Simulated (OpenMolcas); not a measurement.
# Ag³⁺ among point charges: CASSCF and CASPT2 levels and susceptibility

Aim: the splitting of the states of Ag³⁺ in the field of 5 point charges, its lowest levels with spin-orbit coupling and its magnetic susceptibility.

Method: state-averaged CASSCF and CASPT2, spin-orbit coupling by RASSI with atomic mean-field integrals. Code: OpenMolcas 26.06.

### Step 1. Starting point

```
Species                           : Ag³⁺ (silver, Z = 47, 44 electrons)
Basis                             : ANO-RCC-VTZP [7s6p4d2f1g], 68 functions
Scalar Hamiltonian                : DKH2, point nucleus
Inactive shells                   : 1s 2s 2p 3s 3p 3d 4s 4p
Active space                      : 8 electrons in 5 orbitals (4d)
Some configurations of this space : 4d8
Orbitals                          : optimised for each spin and parity, averaged over all roots
```

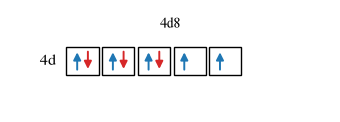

The shells outside the core, filled by Hund's rule for the drawing.

The ion sits among 5 point charges of -1.6 e arranged as a trigonal bipyramid (D3h), 2.23 Å from the ion, with the axial distance 2.408 Å.

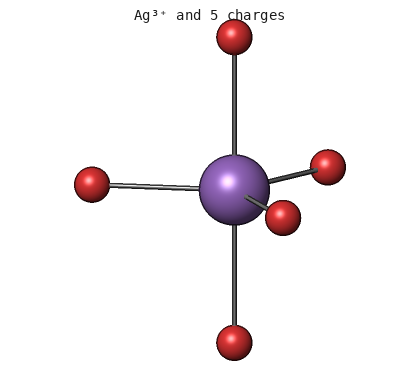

The ion and the point charges (red).

The work runs as a chain of OpenMolcas steps in one folder; each step below is one input file. Labels, J, g values, rates, χT and fits are worked out afterwards by a script from the matrices that RASSI stores.

### Step 2. One- and two-electron integrals

Contents of a.inp:

```
&GATEWAY
Coord
1

Ag 0.0 0.0 0.0
Basis=ANO-RCC-VTZP
Group=NoSym
NoMove
AngMom=0.0 0.0 0.0
AMFI
XField
5 Angstrom 0
2.230000 0.000000 0.000000 -1.600000
-1.115000 1.931237 0.000000 -1.600000
-1.115000 -1.931237 0.000000 -1.600000
0.000000 0.000000 2.408400 -1.600000
0.000000 0.000000 -2.408400 -1.600000
&SEWARD
```

Command:

```sh
$ OMP_NUM_THREADS=1 MOLCAS_MEM=1689 MOLCAS_PROJECT=a pymolcas a.inp > a.log
```

What it wrote:

```text
Basis set label: AG.ANO-RCC...7S6P4D2F1G.

      Electronic valence basis set:
      ------------------
      Associated Effective Charge  47.000000 au
      Associated Actual Charge     47.000000 au
      Nuclear Model: Point charge

      Shell  nPrim  nBasis  Cartesian Spherical Contaminant
         s      21       7        X
         p      18       6        X
         d      13       4                 X
         f       6       2                 X
         g       4       1                 X
                  Relativistic Douglas-Kroll-Hess integrals:
                    - DKH order of Hamiltonian: 2
                    - DKH order of Properties : 0
                  Atomic mean-field integrals
```

### Step 3. CASSCF: triplets, 10 roots

Contents of a.inp:

```
&RASSCF
FileOrb=start.orb
Symmetry=1
Spin=3
nActEl=8 0 0
Inactive=18
Ras2=5
CIRoot=10 10 1
SDav=10
CIMx=300
Iter=120 100
PrWF=0.3
OrbListing=Nothing
MaxOrb=0
>>> COPY $Project.JobIph JOB001
```

start.orb holds the contracted functions of the basis, ordered by shell, or the orbitals of the step before.

What it wrote (excerpt; [...] marks lines left out):

```text
[...]
      Number of active orbitals                  5
[...]
      Spin quantum number                      1.0
[...]
      Active orbitals                            5
[...]
      Number of CSFs                            10
      Number of root(s) required                10
[...]
      Convergence after  8 iterations
[...]
      Natural orbitals and occupation numbers for root  1
      sym 1:   2.000000   2.000000   1.000000   2.000000   1.000000
      Natural orbitals and occupation numbers for root  2
      sym 1:   1.000000   2.000000   1.000000   2.000000   2.000000
      Natural orbitals and occupation numbers for root  3
      sym 1:   1.723129   1.276871   1.276871   1.723129   2.000000
::    RASSCF root number  1 Total energy:  -5315.23940795
::    RASSCF root number  2 Total energy:  -5315.23940795
::    RASSCF root number  3 Total energy:  -5315.23276843
[...]
::    RASSCF root number  7 Total energy:  -5315.22832639
::    RASSCF root number  8 Total energy:  -5315.16208389
::    RASSCF root number  9 Total energy:  -5315.16208389
::    RASSCF root number 10 Total energy:  -5315.15989693
```

### Step 4. Reference wave functions, singlets, 15 roots

Contents of a.inp:

```
&RASSCF
FileOrb=start.orb
Symmetry=1
Spin=1
nActEl=8 0 0
Inactive=18
Ras2=5
CIRoot=15 15 1
SDav=15
CIMx=300
Iter=120 100
PrWF=0.3
OrbListing=Nothing
MaxOrb=0
>>> COPY $Project.JobIph JOB002
```

What it wrote (excerpt; [...] marks lines left out):

```text
[...]
      Number of active orbitals                  5
[...]
      Spin quantum number                      0.0
[...]
      Active orbitals                            5
[...]
      Number of CSFs                            15
      Number of root(s) required                15
[...]
      Convergence after  7 iterations
[...]
      Natural orbitals and occupation numbers for root  1
      sym 1:   1.509301   1.509301   1.110565   1.935417   1.935417
      Natural orbitals and occupation numbers for root  2
      sym 1:   1.999999   1.280368   1.279080   1.720277   1.720277
      Natural orbitals and occupation numbers for root  3
      sym 1:   1.279723   1.279724   2.000000   1.720277   1.720277
::    RASSCF root number  1 Total energy:  -5315.17463023
::    RASSCF root number  2 Total energy:  -5315.17242141
::    RASSCF root number  3 Total energy:  -5315.17242141
[...]
::    RASSCF root number 12 Total energy:  -5315.13562310
::    RASSCF root number 13 Total energy:  -5315.13412637
::    RASSCF root number 14 Total energy:  -5315.13409954
::    RASSCF root number 15 Total energy:  -5314.99308059
```

### Step 5. State interaction with spin-orbit coupling

Contents of a.inp:

```
&RASSI
NrOfJobIphs=2 10 15
1 2 3 4 5 6 7 8 9 10
1 2 3 4 5 6 7 8 9 10 11 12 13 14 15
IphNames
JOB001
JOB002
EJob
SpinOrbit
DIPRint=1.0
SOCoupling=1000.0
Subsets=2
Property=9
'ANGMOM' 1 'ANGMOM' 2 'ANGMOM' 3 'MLTPL  1' 1 'MLTPL  1' 2 'MLTPL  1' 3
'AMFI' 1 'AMFI' 2 'AMFI' 3
SOProperty=3
'ANGMOM' 1 'ANGMOM' 2 'ANGMOM' 3
```

What it wrote:

```text
SPIN-FREE ENERGIES:
  (Shifted by EMIN (a.u.) =      -5315.2394079480)

 SF State       Relative EMIN(au)   Rel lowest level(eV)    D:o, cm**(-1)      L_eff

     1             0.0000000000        0.0000000000              0.0000         3.0
     2             0.0000000027        0.0000000740              0.0006         3.0
     3             0.0066395138        0.1806703752           1457.2048         3.0
     4             0.0066395148        0.1806704021           1457.2051         3.0
     5             0.0095325518        0.2593939496           2092.1533         3.0
     6             0.0095363532        0.2594973909           2092.9876         3.0
     7             0.0110815587        0.3015445751           2432.1210         3.0
    11             0.0647777199        1.7626915554          14217.0662         2.1
    12             0.0669865334        1.8227964326          14701.8447         2.1
    13             0.0669865353        1.8227964866          14701.8452         2.1
    14             0.0707980410        1.9265128391          15538.3739         2.0
    15             0.0707980420        1.9265128651          15538.3742         2.0
     8             0.0773240588        2.1040948292          16970.6693         1.0
     9             0.0773240608        2.1040948848          16970.6697         1.0
    10             0.0795110157        2.1636049577          17450.6508         1.0
    16             0.0993087238        2.7023280416          21795.7456         3.9
    17             0.0998553912        2.7172036175          21915.7252         4.0
    18             0.0998553932        2.7172036732          21915.7256         4.0
    19             0.1025173128        2.7896381945          22499.9494         4.0
    20             0.1025173128        2.7896381945          22499.9494         4.0
    21             0.1037848434        2.8241294604          22778.1402         4.0
    22             0.1037848442        2.8241294823          22778.1404         4.0
    23             0.1052815731        2.8648575506          23106.6344         4.0
    24             0.1053084066        2.8655877272          23112.5237         4.0
    25             0.2463273625        6.7029090040          54062.6071         0.0
     Dipole printing threshold changed to   1.00000000E+00

++ Dipole transition strengths (spin-free states):
   -----------------------------------------------
     for osc. strength at least  1.00000000E+00

  ( Max oscillator strength is only    6.0831016373399882E-006 )
--
Eigenvalues of complex Hamiltonian:
   -----------------------------------
  (Shifted by EMIN (a.u.) =      -5315.2394079480)

 SO State       Relative EMIN(au)   Rel lowest level(eV)    D:o, cm**(-1)     J-value

     1            -0.0120031970        0.0000000000              0.0000         2.8
     2            -0.0120028944        0.0000082347              0.0664         2.8
     3            -0.0103069881        0.0461561962            372.2748         3.5
     4            -0.0103069861        0.0461562510            372.2753         3.5
     5            -0.0068815416        0.1393673449           1124.0734         3.8
     6            -0.0068815407        0.1393673685           1124.0736         3.8
     7            -0.0047362630        0.1977433503           1594.9077         4.0
     8            -0.0041582051        0.2134731067           1721.7767         1.6
     9            -0.0041582051        0.2134731067           1721.7767         1.6
    10             0.0090658192        0.5733171382           4624.1146         2.3
    11             0.0090658191        0.5733171368           4624.1146         2.3
    12             0.0093071803        0.5798849087           4677.0872         2.8
    13             0.0093071810        0.5798849270           4677.0874         2.8
    14             0.0109743392        0.6252506124           5042.9863         3.0
    15             0.0122184835        0.6591055043           5316.0444         1.4
    16             0.0122218268        0.6591964809           5316.7782         1.4
    17             0.0198769772        0.8675037337           6996.8895         2.0
    18             0.0198769778        0.8675037513           6996.8896         2.0
    19             0.0211966920        0.9034150054           7286.5334         1.1
    20             0.0211966922        0.9034150094           7286.5335         1.1
    21             0.0212713523        0.9054466132           7302.9194         2.0
    22             0.0602404038        1.9658485266          15855.6377         1.0
    23             0.0602404041        1.9658485345          15855.6377         1.0
    24             0.0605631121        1.9746298654          15926.4639         2.0
    25             0.0614284185        1.9981760523          16116.3767         1.8
    26             0.0614284193        1.9981760753          16116.3769         1.8
    27             0.0816563239        2.5486053998          20555.8888         1.0
    28             0.0826598273        2.5759121187          20776.1324         0.7
    29             0.0826598285        2.5759121501          20776.1326         0.7
    30             0.0827260422        2.5777139187          20790.6649         1.8
    31             0.0837676134        2.6060565143          21019.2633         1.1
    32             0.0837676147        2.6060565488          21019.2636         1.1
    33             0.0843053987        2.6206903966          21137.2935         0.9
    34             0.0868419101        2.6897123892          21693.9935         1.8
    35             0.0868419110        2.6897124128          21693.9936         1.8
    36             0.1004001201        3.0586500788          24669.6766         3.9
    37             0.1006438972        3.0652835901          24723.1795         3.9
    38             0.1006438992        3.0652836461          24723.1799         3.9
    39             0.1032212945        3.1354181434          25288.8528         1.6
    40             0.1032212945        3.1354181435          25288.8528         1.6
    41             0.1046274506        3.1736816014          25597.4684         3.5
Weights of the five most important spin-orbit-free states for each spin-orbit state.

 SO State  Total energy (au)           Spin-free states, spin, and weights
 -------------------------------------------------------------------------------------------------------
    1        -0.012003       1 1.0  0.4388    2 1.0  0.4388    5 1.0  0.1171   24 0.0  0.0053    3 1.0  0.0000
    2        -0.012003       1 1.0  0.4388    2 1.0  0.4388    6 1.0  0.1171   23 0.0  0.0053    4 1.0  0.0000
    3        -0.010307       1 1.0  0.5806    3 1.0  0.1918    4 1.0  0.1918    5 1.0  0.0149    6 1.0  0.0149
    4        -0.010307       2 1.0  0.5806    3 1.0  0.1918    4 1.0  0.1918    5 1.0  0.0149    6 1.0  0.0149
    5        -0.006882       3 1.0  0.5455    7 1.0  0.2141    2 1.0  0.1169    1 1.0  0.1169   17 0.0  0.0061
    6        -0.006882       4 1.0  0.5455    7 1.0  0.2141    2 1.0  0.1169    1 1.0  0.1169   18 0.0  0.0061
    7        -0.004736       7 1.0  0.4847    4 1.0  0.2536    3 1.0  0.2536   16 0.0  0.0063   11 0.0  0.0016
    8        -0.004158       5 1.0  0.4968    6 1.0  0.4966   20 0.0  0.0033   19 0.0  0.0033   22 0.0  0.0000
    9        -0.004158       5 1.0  0.4968    6 1.0  0.4966   19 0.0  0.0033   20 0.0  0.0033   22 0.0  0.0000
   10         0.009066       2 1.0  0.3242    3 1.0  0.3005    4 1.0  0.3005    6 1.0  0.0354    5 1.0  0.0354
   11         0.009066       1 1.0  0.3242    3 1.0  0.3005    4 1.0  0.3005    6 1.0  0.0354    5 1.0  0.0354
   12         0.009307       7 1.0  0.3642    2 1.0  0.3047    1 1.0  0.3047    4 1.0  0.0176   14 0.0  0.0079
```

These steps: 6.3 s of run time, 1 thread of Arm Neoverse V2, shared host.

States without spin-orbit coupling:

```tsv
state	degeneracy	E (cm-1)	free-ion L (%)
3E	2	0	F (100)
3E	2	1457	F (100)
3A1	1	2092	F (100)
3A2	1	2093	F (100)
3A2	1	2432	F (100)
1A1	1	14217	D (96)
1E	2	14702	D (98)
1E	2	15538	D (99)
3E	2	16971	P (100)
3A2	1	17451	P (100)
1A1	1	21796	G (96)
1E	2	21916	G (99)
1E	2	22500	G (100)
1E	2	22778	G (98)
1A1	1	23107	G (100)
1A2	1	23113	G (100)
1A1	1	54063	S (100)
```

With spin-orbit coupling:

```json
{"E (cm-1)": "0.0", "Degeneracy": "1", "Label": "A2", "2S+1": "3", "g": ""}
{"E (cm-1)": "0.1", "Degeneracy": "1", "Label": "A1", "2S+1": "3", "g": ""}
{"E (cm-1)": "372.3", "Degeneracy": "2", "Label": "E", "2S+1": "3", "g": "0.00 0.00 4.71"}
{"E (cm-1)": "1124", "Degeneracy": "2", "Label": "E", "2S+1": "3", "g": "0.00 0.00 1.96"}
{"E (cm-1)": "1595", "Degeneracy": "1", "Label": "A1", "2S+1": "3", "g": ""}
{"E (cm-1)": "1722", "Degeneracy": "2", "Label": "E", "2S+1": "3", "g": "0.00 0.00 9.99"}
{"E (cm-1)": "4624", "Degeneracy": "2", "Label": "E", "2S+1": "3", "g": "0.00 0.00 5.06"}
{"E (cm-1)": "4677", "Degeneracy": "2", "Label": "E", "2S+1": "3", "g": "0.00 0.00 1.51"}
{"E (cm-1)": "5043", "Degeneracy": "1", "Label": "A2", "2S+1": "3", "g": ""}
{"E (cm-1)": "5316", "Degeneracy": "1", "Label": "A2", "2S+1": "3", "g": ""}
{"E (cm-1)": "5317", "Degeneracy": "1", "Label": "A1", "2S+1": "3", "g": ""}
{"E (cm-1)": "6997", "Degeneracy": "2", "Label": "E", "2S+1": "3", "g": "0.00 0.00 2.56"}
{"E (cm-1)": "7287", "Degeneracy": "2", "Label": "E", "2S+1": "3", "g": "0.00 0.00 2.36"}
{"E (cm-1)": "7303", "Degeneracy": "1", "Label": "A1", "2S+1": "3", "g": ""}
{"E (cm-1)": "15856", "Degeneracy": "2", "Label": "E", "2S+1": "3", "g": "0.00 0.00 4.79"}
{"E (cm-1)": "15926", "Degeneracy": "1", "Label": "A1", "2S+1": "1", "g": ""}
{"E (cm-1)": "16116", "Degeneracy": "2", "Label": "E", "2S+1": "3", "g": "0.00 0.00 2.41"}
{"E (cm-1)": "20556", "Degeneracy": "1", "Label": "A2", "2S+1": "3", "g": ""}
{"E (cm-1)": "20776", "Degeneracy": "2", "Label": "E", "2S+1": "3", "g": "0.00 0.00 2.81"}
{"E (cm-1)": "20791", "Degeneracy": "1", "Label": "A1", "2S+1": "3", "g": ""}
{"E (cm-1)": "21019", "Degeneracy": "2", "Label": "E", "2S+1": "3", "g": "0.00 0.00 5.06"}
{"E (cm-1)": "21137", "Degeneracy": "1", "Label": "A1", "2S+1": "3", "g": ""}
{"E (cm-1)": "21694", "Degeneracy": "2", "Label": "E", "2S+1": "3", "g": "0.00 0.00 2.74"}
{"E (cm-1)": "24670", "Degeneracy": "1", "Label": "A1", "2S+1": "1", "g": ""}
```

Labels of spin-orbit levels are those of the rotation subgroup (D3 for D3h). Principal g values are given for doublets only; a zero marks a field direction without first-order Zeeman splitting.

Powder χT (cm³ K/mol): 1.89 at 2 K, 1.91 at 5 K, 1.94 at 10 K, 1.99 at 20 K, 2.16 at 50 K, 2.44 at 100 K, 2.67 at 150 K, 2.84 at 200 K, 2.97 at 250 K, 3.08 at 300 K.

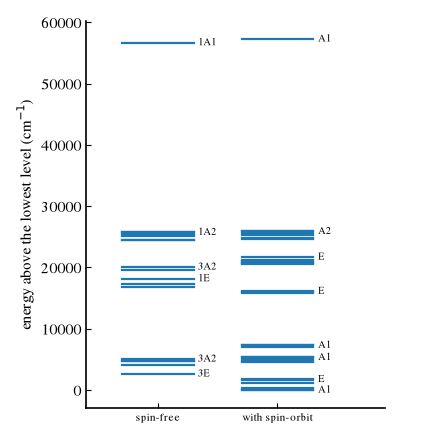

The states in the field without (left) and with (right) spin-orbit coupling.

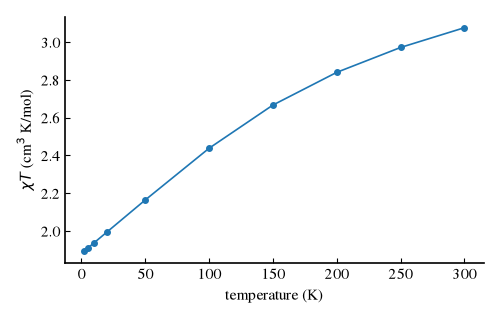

χT against temperature.

Orbitals of the lowest block (energies include the constant potential of the surroundings):

```tsv
shell	space	energy (hartree)	mean occupation	⟨r²⟩ (bohr²)
1s	inactive	-941.6328	2.000	0.00127
2s	inactive	-141.5224	2.000	0.0213
2p	inactive	-126.7482	6.000	0.0169
3s	inactive	-27.0020	2.000	0.154
3p	inactive	-22.0102	6.000	0.155
3d	inactive	-14.1163	10.000	0.141
4s	inactive	-3.8565	2.000	0.941
4p	inactive	-2.3030	6.000	1.12
4d	RAS2		8.000	1.83
```

(Part 1 of 2 ends here.)
